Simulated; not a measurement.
# Bi (A7 type): from the first guess to the electronic structure

What volume does Bi (A7 type) take, and is it a metal or an insulator at this level? The pressure is brought towards zero step by step, and the electronic structure follows. The run doesn't test whether this is the element's stable form.

Computed with an electronic-structure code (DFT r²SCAN, scalar-relativistic, plane waves, PAW (the target; the first runs use scalar-relativistic PBE), unless a step's input says otherwise).

**What was measured.**

The bulk lattice constants in the hexagonal setting are a = 4.546 ± 0.0005 Å and c = 11.862 ± 0.001 Å, from earlier X-ray diffraction on a single crystal at room temperature, quoted in [7]. Thermal expansion makes them larger than those of a static lattice, by roughly 0.3% in a and 0.5% in c. The two atoms of the primitive cell lie 5.54 Å apart along the trigonal axis at room temperature, a literature value quoted in [1]; this is not the shortest Bi–Bi distance.

An 80 nm epitaxial film on Si(111) gave a mean a of 4.545 Å (standard deviation 0.0096 Å) and a mean c of 11.870 Å (0.0015 Å) [7]. Another film on Si(111) gave c = 11.86 ± 0.01 Å [6]. Scanning tunnelling microscopy on a Bi(111) film shows bilayer steps of 4.0 Å [9], in keeping with c/3.

Shubnikov–de Haas oscillations of an undoped single crystal at 2 K have a frequency of 6.352 T for the T-point hole pocket, with the field along the trigonal axis [2]. The hole Fermi energy derived from them is 11.5 meV, and the hole concentration 2.93 × 10¹⁷ cm⁻³ [2]. The overlap between the L-point electron band and the T-point hole band is about 37 meV at 4.2 K, as quoted in [2].

Raman spectra of a bulk crystal show the Eg mode at 70 cm⁻¹ and the A1g mode at 97 cm⁻¹ [4]. Coherent phonons in a 16 nm polycrystalline film at room temperature give 2.93 THz for A1g [10], or about 98 cm⁻¹. At room temperature anharmonicity lowers this mode by a few cm⁻¹ from its harmonic frequency. Earlier powder values are 69.0 and 94.5 cm⁻¹, quoted in [5], and a 40 nm evaporated film gave 69 and 94 cm⁻¹ [3]; both A1g values are somewhat low against the usual 97–98 cm⁻¹.

The extreme-ultraviolet reflectivity of a (0001) crystal peaks 0.6 eV above the Fermi level, which is placed at a photon energy of 24 eV; a calculation ties this peak to the energy where the empty states are densest [1]. The next large peak lies 3.10 ± 0.01 eV higher and is assigned to the deeper 5d level [1]. Tabulated levels quoted there, relative to the Fermi level, are −24.4 ± 0.6 eV (5d5/2) and −26.5 ± 0.5 eV (5d3/2) [1]; their difference of 2.1 eV is too uncertain to test the splitting, which is usually put near 3 eV.

In photoemission, a 12-bilayer Bi(111) film on InAs(111)A has a surface resonance 2 eV below the Fermi level at normal emission [11].

The remaining values are doubtful guides to the bulk. Evaporated films of 5–20 nm have modes at 73 and 98 cm⁻¹, a rise ascribed to phonon confinement in small grains [3]. Strained films on Si(111) give 72.7–75.8 cm⁻¹ for Eg and 98.7–101.0 cm⁻¹ for A1g, taken as a sign of departure from the rhombohedral structure [5], though higher frequencies alone do not prove a change of symmetry. A 4 nm Bi(110) film on sapphire has a slightly compressed mean layer spacing of 3.24 Å [8].

Sources

[1] "Coherent energy exchange between carriers and phonons in Peierls-distorted bismuth unveiled by broadband XUV pulses" (2021, arXiv:2103.03137)
[2] "P-type doping of elemental bismuth with indium, gallium and tin: a novel doping mechanism in solids" (2014, arXiv:1409.4358)
[3] "Raman Signal Reveals the Rhombohedral Crystallographic Structure in Ultra-thin Layers of Bismuth Thermally Evaporated on Amorphous Substrate" (2021, arXiv:2103.09400)
[4] "Method of Mechanical Exfoliation of Bismuth with Micro-Trench Structures" (2023, arXiv:2311.01321)
[5] "The Crystalline Structure of Thin Bismuth Layers Grown on Silicon (111) Substrates" (2022, doi:10.3390/ma15144847)
[6] "Phase-Selective Epitaxy of Trigonal and Orthorhombic Bismuth Thin Films on Si (111)" (2023, doi:10.3390/nano13142143)
[7] "Structural properties of Bi thin film grown on Si (111) by quasi-van der Waals epitaxy" (2022, doi:10.1038/s41598-022-06472-5)
[8] "Controlling the growth of Bi(110) and Bi(111) films on an insulating substrate" (2016, arXiv:1611.04556)
[9] "Surface Landau levels and spin states in bismuth (111) ultrathin films" (2016, doi:10.1038/ncomms10814)
[10] "Ultrafast scattering dynamics of coherent phonons in Bi$_{1-x}$Sb$_{x}$ in the Weyl semimetal phase" (2021, arXiv:2102.02397)
[11] "Bi monocrystal formation on InAs(111)A and B substrates" (2018, arXiv:1807.00306)

Compared below:

“Structural properties of Bi thin film grown on Si (111) by quasi-van der Waals epitaxy”, 2022, pmc:8854617 quotes, for a bulk crystal of Bi at 300 K: lattice constant a 4.546 ± 0.0005 Å.

“Strain and atomic stacking of bismuth thin film in its quasi-van der Waals epitaxy on (111) Si substrate”, 2023, pmc:10643447 quotes, for a bulk crystal of Bi: lattice constant c 11.862 ± 0.001 Å.

The results are compared with them further down.

### Step 1. The structure to begin with

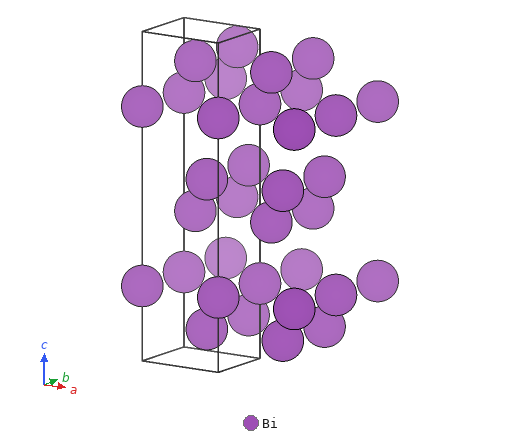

The starting structure, seen slightly off an axis (bismuth purple). 2×2×1 cells are drawn. The cell drawn here is the conventional one.

As a file:

```cif
data_structure
_symmetry_space_group_name_H-M 'P 1'
_symmetry_Int_Tables_number 1
_cell_length_a 4.8608
_cell_length_b 4.8608
_cell_length_c 4.8608
_cell_angle_alpha 54.487
_cell_angle_beta 54.487
_cell_angle_gamma 54.487
_cell_volume 70.77
loop_
_atom_site_label
_atom_site_type_symbol
_atom_site_fract_x
_atom_site_fract_y
_atom_site_fract_z
_atom_site_occupancy
Bi1 Bi 0.22754 0.22754 0.22754 1
Bi2 Bi 0.77246 0.77246 0.77246 1
```

### Step 2. Relaxing cell and atoms (PBE, 6×6×6 mesh)

The input, input.yaml:

```yaml
crystal:
  lattice:
    - [2.2251432831, 1.2846870735, 4.1262563025]
    - [-2.2251432831, 1.2846870735, 4.1262563025]
    - [0.0, -2.5693741469, 4.1262563025]
  atoms:
    - { symbol: Bi, position: [0.22754, 0.22754, 0.22754] }
    - { symbol: Bi, position: [0.77246, 0.77246, 0.77246] }
basis:
  ecutwfc: 420
  ecutrho_ratio: 4
kpoints:
  mp_grid: { grid: [6, 6, 6] }
hamiltonian:
  xc: pbe
scf:
  occupations: { method: gaussian, width: 0.05 }
output:
  forces: true
  stress: true
  eigenvalues: true
relax:
  f_tol: 0.03
  max_steps: 60
  cell: { stress_tol: 0.3 }
```

Output:

```text
Warning: RAYON_NUM_THREADS=8 ignored (pool sized by the plan → 8); use --threads N
Engine: dft, x86_64-unknown-linux-gnu
Pseudopotentials: kind: paw
Pseudopotential: Bi, paw, valence charge 15, recommended cutoff 420 eV (normal), Bi.paw
Functional definition: PBE
  parameter kappa = 0.804
  parameter beta = 0.06672455060314922
  exchange = pbe_x(kappa = kappa, mu = beta*pi^2/3)
  correlation = pbe_c(beta = beta)
Crystal: 2 atoms, lattice volume = 70.772 Å³
Basis set: ecut = 420 eV, 1381 PW (Γ), exchange–correlation on 72×72×72 points (8 copies of the dense FFT grid, shifted against one another)
Bands: 19, of which v1, the nominal top of the filled ones, is band 15 counted from 1 (14 counted from 0)
Symmetry: 12 space group operations
Space group: R-3m (ITA 166), of the structure as read, at distance tolerance 4.1e-5 Å
k-points: 32 of 216
Non-local potential: Bi, projectors of the file, l = 0: 2, l = 1: 2, l = 2: 2, l = 3: 2
PAW form: soft (Blöchl's): semilocal exchange-correlation on the pseudo side does not see the compensation charge
PAW one-centre angular grid: Bi, 590 points (default); XC on 64 Gauss nodes
Initial density: superposition of atomic densities (neutral atoms: chi_scale 0, normalization atom), corrected by the library's trained network
Initial wavefunctions: pseudopotential atomic-orbital guess
Functional: x = pbe(κ = 0.804, μ = 0.2195149727645171), c = pbe(β = 0.06672455060314922)
SCF iter   1: F=—  HF=-24793.026520 eV  |F-HF|=—  |Δ(HF+E_count)|=         —  Δρ=8.43e-4  dr2=6.43e-4  ethr=1.77e-3  ⟨swp⟩=6.5  Hψ=3130  notcnv=0
preconditioner: auto → none  [insulator: Δε(μ)=0.528 eV  Ē_g=20.415 eV  σ=0.050 eV  W_gap=0.60  n_scr=14 (ndim 8)  ℏωp=24.2 eV  f_vac=0.006  D(μ)=0.89/eV (n_scr^D=0)  ε∞_Penn≈2.4]
SCF iter   2: F=—  HF=-24793.026683 eV  |F-HF|=—  |Δ(HF+E_count)|=   1.62e-4  Δρ=4.08e-4  dr2=1.37e-4  ethr=2.14e-6  ⟨swp⟩=2.4  Hψ=1403  notcnv=0
SCF iter   3: F=—  HF=-24793.026792 eV  |F-HF|=—  |Δ(HF+E_count)|=   1.10e-4  Δρ=1.78e-4  dr2=2.90e-5  ethr=4.56e-7  ⟨swp⟩=2.0  Hψ=1089  notcnv=0
SCF iter   4: F=—  HF=-24793.026802 eV  |F-HF|=—  |Δ(HF+E_count)|=   9.13e-6  Δρ=5.18e-5  dr2=1.48e-6  ethr=9.67e-8  ⟨swp⟩=2.0  Hψ=1089  notcnv=0
SCF iter   5: F=—  HF=-24793.026803 eV  |F-HF|=—  |Δ(HF+E_count)|=   1.47e-6  Δρ=2.93e-5  dr2=5.72e-7  ethr=4.92e-9  ⟨swp⟩=2.0  Hψ=1089  notcnv=0
SCF iter   6: F=-24793.026803 eV  HF=-24793.026803 eV  |F-HF|=2.95e-8  |Δ(HF+E_count)|=   2.81e-7  Δρ=7.55e-6  dr2=3.86e-8  ethr=3.33e-10  ⟨swp⟩=4.1  Hψ=2765  notcnv=0
SCF 1 converged in 6 iterations: F = -24793.026803 eV  dr2 = 3.86e-8
relax step   1: F+E_penalty+E_count = -24793.02680273 eV  Δ(F+E_penalty+E_count) = +0.000e0 eV  max|allowed force component| = 8.946e-1 eV/Å  Δτ_max = 0.0000 Å  P = +4.123 GPa  Ω = 70.772 Å³  (6 SCF iters, dr2 threshold 1.00e-7 eV, accepted)
Crystal: 2 atoms, lattice volume = 77.708 Å³
Basis set: ecut = 420 eV, 1551 PW (Γ), exchange–correlation on 72×72×72 points (8 copies of the dense FFT grid, shifted against one another)
Initial density: handed on by an earlier stage of this run
Initial wavefunctions: those handed on with the density
iter 1 solved again at ethr=6.54e-5 eV; its pass at ethr=3.10e-3 eV (dr2=1.96e-2 eV) is discarded
SCF iter   1: F=—  HF=-24793.044162 eV  |F-HF|=—  |Δ(HF+E_count)|=         —  Δρ=4.86e-3  dr2=1.96e-2  ethr=6.54e-5  ⟨swp⟩=1.1  Hψ=4370  notcnv=0
preconditioner: auto → none  [insulator: Δε(μ)=0.257 eV  Ē_g=19.933 eV  σ=0.050 eV  W_gap=0.50  n_scr=14 (ndim 8)  ℏωp=23.1 eV  f_vac=0.018  D(μ)=0.64/eV (n_scr^D=0)  ε∞_Penn≈2.3]
SCF iter   2: F=—  HF=-24793.041113 eV  |F-HF|=—  |Δ(HF+E_count)|=   3.05e-3  Δρ=2.41e-3  dr2=3.13e-3  ethr=6.52e-5  ⟨swp⟩=3.0  Hψ=1194  notcnv=0
SCF iter   3: F=—  HF=-24793.041304 eV  |F-HF|=—  |Δ(HF+E_count)|=   1.92e-4  Δρ=7.07e-4  dr2=4.72e-4  ethr=1.04e-5  ⟨swp⟩=3.0  Hψ=1095  notcnv=0
SCF iter   4: F=—  HF=-24793.041270 eV  |F-HF|=—  |Δ(HF+E_count)|=   3.48e-5  Δρ=1.49e-4  dr2=8.56e-6  ethr=1.57e-6  ⟨swp⟩=2.0  Hψ=1089  notcnv=0
SCF iter   5: F=—  HF=-24793.041271 eV  |F-HF|=—  |Δ(HF+E_count)|=   1.22e-6  Δρ=4.05e-5  dr2=6.31e-7  ethr=2.85e-8  ⟨swp⟩=2.4  Hψ=899  notcnv=0
SCF iter   6: F=-24793.041271 eV  HF=-24793.041271 eV  |F-HF|=3.11e-9  |Δ(HF+E_count)|=   5.06e-7  Δρ=2.55e-6  dr2=3.16e-9  ethr=6.67e-10  ⟨swp⟩=7.0  Hψ=3127  notcnv=0
SCF 2 converged in 6 iterations: F = -24793.041271 eV  dr2 = 3.16e-9
relax step   2: F+E_penalty+E_count = -24793.04127143 eV  Δ(F+E_penalty+E_count) = -1.447e-2 eV  max|allowed force component| = 6.632e-1 eV/Å  Δτ_max = 0.1256 Å  P = -2.677 GPa  Ω = 77.708 Å³  energy of the carried Pulay correction = -1.236e-3 eV  (6 SCF iters, dr2 threshold 2.00e-7 eV, accepted)
Crystal: 2 atoms, lattice volume = 75.182 Å³
Basis set: ecut = 420 eV, 1465 PW (Γ), exchange–correlation on 72×72×72 points (8 copies of the dense FFT grid, shifted against one another)
iter 1 solved again at ethr=1.16e-5 eV; its pass at ethr=3.10e-3 eV (dr2=3.49e-3 eV) is discarded
SCF iter   1: F=—  HF=-24793.122388 eV  |F-HF|=—  |Δ(HF+E_count)|=         —  Δρ=2.00e-3  dr2=3.08e-3  ethr=1.16e-5  ⟨swp⟩=2.6  Hψ=4196  notcnv=0
preconditioner: auto → none  [insulator: Δε(μ)=0.585 eV  Ē_g=20.156 eV  σ=0.050 eV  W_gap=0.60  n_scr=14 (ndim 8)  ℏωp=23.5 eV  f_vac=0.004  D(μ)=0.91/eV (n_scr^D=0)  ε∞_Penn≈2.4]
SCF iter   2: F=—  HF=-24793.121855 eV  |F-HF|=—  |Δ(HF+E_count)|=   5.33e-4  Δρ=1.01e-3  dr2=4.77e-4  ethr=1.03e-5  ⟨swp⟩=2.6  Hψ=1034  notcnv=0
SCF iter   3: F=—  HF=-24793.121866 eV  |F-HF|=—  |Δ(HF+E_count)|=   1.13e-5  Δρ=2.83e-4  dr2=6.81e-5  ethr=1.59e-6  ⟨swp⟩=2.2  Hψ=1092  notcnv=0
SCF iter   4: F=—  HF=-24793.121864 eV  |F-HF|=—  |Δ(HF+E_count)|=   2.61e-6  Δρ=5.02e-5  dr2=1.00e-6  ethr=2.27e-7  ⟨swp⟩=2.2  Hψ=995  notcnv=0
iter 5 did not close the SCF: its close was put off for the readings that it lacked (scf_convergence_deferred on its scf_iter line)
SCF iter   5: F=-24793.121864 eV  HF=-24793.121864 eV  |F-HF|=3.65e-8  |Δ(HF+E_count)|=   4.84e-7  Δρ=1.41e-5  dr2=7.50e-8  ethr=3.34e-9  ⟨swp⟩=2.7  Hψ=1068  notcnv=0
SCF iter   6: F=-24793.121864 eV  HF=-24793.121864 eV  |F-HF|=5.31e-10  |Δ(HF+E_count)|=   4.91e-8  Δρ=1.15e-6  dr2=4.55e-10  ethr=2.50e-10  ⟨swp⟩=3.3  Hψ=2579  notcnv=0
SCF 3 converged in 6 iterations: F = -24793.121864 eV  dr2 = 4.55e-10
relax step   3: F+E_penalty+E_count = -24793.12186418 eV  Δ(F+E_penalty+E_count) = -8.059e-2 eV  max|allowed force component| = 1.168e-1 eV/Å  Δτ_max = 0.0568 Å  P = -0.706 GPa  Ω = 75.182 Å³  energy of the carried Pulay correction = -7.997e-4 eV  (6 SCF iters, dr2 threshold 2.00e-7 eV, accepted)
[... 12 lines left out ...]
relax step   4: F+E_penalty+E_count = -24793.12505687 eV  Δ(F+E_penalty+E_count) = -3.193e-3 eV  max|allowed force component| = 3.213e-2 eV/Å  Δτ_max = 0.0108 Å  P = +0.043 GPa  Ω = 74.188 Å³  energy of the carried Pulay correction = -6.236e-4 eV  (6 SCF iters, dr2 threshold 2.00e-7 eV, accepted)
[... 12 lines left out ...]
relax step   5: F+E_penalty+E_count = -24793.12522982 eV  Δ(F+E_penalty+E_count) = -1.729e-4 eV  max|allowed force component| = 7.833e-3 eV/Å  Δτ_max = 0.0047 Å  P = +0.073 GPa  Ω = 73.958 Å³  energy of the carried Pulay correction = -5.825e-4 eV  (6 SCF iters, dr2 threshold 6.45e-8 eV, accepted)
Initial wavefunctions: pseudopotential atomic-orbital guess (no wavefunctions were taken with the density)
iter 1 solved again at ethr=2.60e-7 eV; its pass at ethr=3.10e-3 eV (dr2=7.80e-5 eV) is discarded
SCF iter   1: F=—  HF=-24793.124224 eV  |F-HF|=—  |Δ(HF+E_count)|=         —  Δρ=3.56e-4  dr2=2.50e-6  ethr=2.60e-7  ⟨swp⟩=3.8  Hψ=4893  notcnv=0
preconditioner: auto → none  [insulator: Δε(μ)=0.600 eV  Ē_g=20.201 eV  σ=0.050 eV  W_gap=0.63  n_scr=14 (ndim 8)  ℏωp=23.6 eV  f_vac=0.004  D(μ)=0.94/eV (n_scr^D=0)  ε∞_Penn≈2.4]
SCF iter   2: F=—  HF=-24793.125362 eV  |F-HF|=—  |Δ(HF+E_count)|=   1.14e-3  Δρ=1.78e-4  dr2=5.76e-7  ethr=8.32e-9  ⟨swp⟩=2.0  Hψ=782  notcnv=0
SCF iter   3: F=—  HF=-24793.125737 eV  |F-HF|=—  |Δ(HF+E_count)|=   3.75e-4  Δρ=1.44e-5  dr2=1.06e-8  ethr=1.92e-9  ⟨swp⟩=2.0  Hψ=748  notcnv=0
SCF iter   4: F=—  HF=-24793.125740 eV  |F-HF|=—  |Δ(HF+E_count)|=   2.38e-6  Δρ=1.97e-6  dr2=3.66e-9  ethr=3.54e-11  ⟨swp⟩=2.1  Hψ=1091  notcnv=0
iter 5 did not close the SCF: its close was put off for the readings that it lacked (scf_convergence_deferred on its scf_iter line)
SCF iter   5: F=-24793.125740 eV  HF=-24793.125740 eV  |F-HF|=2.55e-11  |Δ(HF+E_count)|=   5.13e-9  Δρ=3.03e-7  dr2=3.99e-11  ethr=1.22e-11  ⟨swp⟩=2.0  Hψ=1089  notcnv=0
SCF iter   6: F=-24793.125740 eV  HF=-24793.125740 eV  |F-HF|=4.73e-11  |Δ(HF+E_count)|=  1.06e-10  Δρ=9.86e-8  dr2=4.54e-12  ethr=1.00e-12  ⟨swp⟩=2.7  Hψ=2015  notcnv=0
SCF 6 converged in 6 iterations: F = -24793.125740 eV  dr2 = 4.54e-12
relax step   6: F+E_penalty+E_count = -24793.12573984 eV  Δ(F+E_penalty+E_count) = -5.100e-4 eV  max|allowed force component| = 7.794e-3 eV/Å  Δτ_max = 0.0000 Å  P = +0.067 GPa  Ω = 73.958 Å³  stress off target by 8.14e-2 GPa  SCF on the basis re-selected at this cell (its energy is not comparable with the rows above)  (6 SCF iters)
basis re-selected at this cell: Δ(F+E_penalty+E_count) = -5.100e-4 eV, ΔP = -0.005 GPa vs the last step (what re-selecting the basis moved, of the pressure what is left beyond the Pulay correction that the steps carried, after the strain that the cell walked since its last selection, with what the two solves' SCF thresholds leave and, on support functions, any second-order correction that the steps lacked; it is no measure of the basis error at this ecutwfc). This SCF's stress stands 8.14e-2 GPa from its target on what of the cell is left free (relax.cell.stress_tol is 3.00e-1 GPa) and its largest allowed force component is 7.79e-3 eV/Å (relax.f_tol is 3.00e-2 eV/Å): within both
SCF converged after 6 iterations
Free energy (F): -24793.125740 eV
Harris-Foulkes:  -24793.125740 eV  (|F-HF|=4.73e-11)
Internal energy: -24793.124571 eV  (E = F + TS)
E sigma→0 (E₀):  -24793.125155 eV
Entropy (-TS):   -0.001169 eV (-0.584 meV/atom)
Fermi energy:    8.890162 eV
--- Per-component energies (eV) ---
  E_band       = -237.201739
  E_kinetic    = 603.929646
  E_local      = -3193.196538  (includes V_loc(G=0)·N_el)
  E_nonlocal   = 1118.872899
  E_hartree    = 1046.468628
  E_xc         = -301.782103
  E_vxc        = -287.479867  (∫ρ·V_xc dr)
  E_paw        = -21326.458812  (= ΣΔE_a)
  E_vpaw       = -572.264161  (= ΣTr[D̂ρ^β])
  E_aug_tail   = -0.000876  (compensation charges beyond the density's cutoff)
  E_ewald      = -2740.957415
  E_smearing   = -0.001169  (= −TS)
  E_closure    = 0.000000  (closes the sum)
  Σ components = -24793.125740   (vs F -24793.125740, Δ=0.00e0)
--- Forces (eV/Å), atoms counted from 1 ---
  atom   1  Bi     0.00000000     0.00000000     0.00779371
  atom   2  Bi    -0.00000000    -0.00000000    -0.00779371
  max |Σ_I F_I| component: 1.85e-17 eV/Å
--- Stress (GPa, compression-positive) ---
        0.081438       0.000000      -0.000000
        0.000000       0.081438      -0.000000
       -0.000000      -0.000000       0.039056
  P = ⅓ Tr σ = 0.0673 GPa (0.673 kbar)
--- Band table (eV; the first three rows and the last of 32) ---
  k-point 0: bands = ["-13.8572", "-13.8572", "-13.7230", "-13.7230", "-13.7069", "-13.5605", "-13.5498", "-13.5498", "-13.4394", "-13.4394", "-3.7929", "1.3911", "7.5343", "7.9180", "7.9180", "11.3419", "11.8479", "11.8479", "14.6756"]
  k-point 1: bands = ["-13.8417", "-13.8349", "-13.7165", "-13.7095", "-13.6952", "-13.5720", "-13.5611", "-13.5557", "-13.4636", "-13.4555", "-3.5468", "0.8906", "7.6226", "7.8710", "7.8736", "10.7451", "11.1615", "11.3593", "14.0991"]
  k-point 2: bands = ["-13.8051", "-13.7747", "-13.7046", "-13.6748", "-13.6615", "-13.6097", "-13.5919", "-13.5674", "-13.5228", "-13.4928", "-2.8389", "-0.2823", "7.5529", "7.8214", "8.2257", "9.4780", "10.2203", "10.5342", "14.7953"]
  k-point 31: bands = ["-13.7886", "-13.7886", "-13.6975", "-13.6975", "-13.6782", "-13.5864", "-13.5700", "-13.5700", "-13.5149", "-13.5149", "-2.7497", "-0.7097", "8.1144", "8.4509", "8.4509", "9.8149", "9.8449", "9.8449", "15.7561"]
--- Relaxed structure (5 steps of the walk, 5 accepted, 1 SCFs on fresh bases) ---
  F+E_penalty+E_count = -24793.12573984 eV   max|allowed force component| = 7.794e-3 eV/Å   (the final SCF, on the basis selected at the relaxed cell)
  cell:  # Å, volume = 73.9578 Å³
    - [2.289666962727088, 1.321939837301526, 4.072385205775971]
    - [-2.289666962727088, 1.321939837301526, 4.072385205775971]
    - [1.812730227581269e-32, -2.643879674553705, 4.072385205791989]
  atoms:
    - { symbol: Bi, position: [0.23261339337898726, 0.23261339337898726, 0.2326133933789873] }
    - { symbol: Bi, position: [0.7673866066210128, 0.7673866066210128, 0.7673866066210129] }
```

Wall time 2.4 s (8 threads of an x86-64 CPU, shared host); peak memory 0.49 GiB.

Step by step:

```tsv
step	energy from step 1 (meV/atom)	largest force component (eV/Å)	pressure (GPa)	volume (Å³/atom)
1	0.0	0.895	4.12	35.386
2	-7.2	0.663	-2.68	38.854
3	-47.5	0.117	-0.71	37.591
4	-49.1	0.032	0.04	37.094
5	-49.2	0.008	0.07	36.979
6	-49.5	0.008	0.07	36.979
```

Step 1 is the start. Step 6 repeats the geometry before it on a plane-wave basis chosen anew for the final cell, which shifts the energy by -0.3 meV/atom.

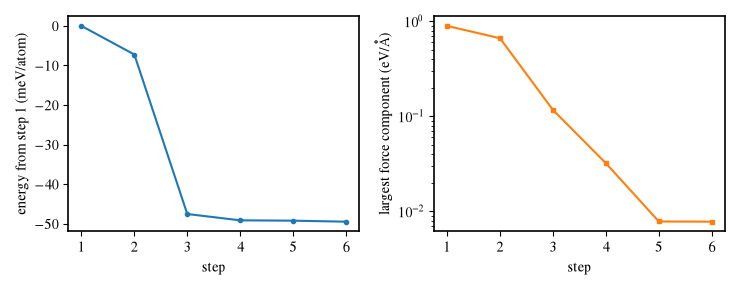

Energy (left) and largest force (right) by step.

Read off: volume 36.979 Å³/atom, pressure 0.07 GPa, a metal on this mesh.

(Part 1 of 2 ends here.)
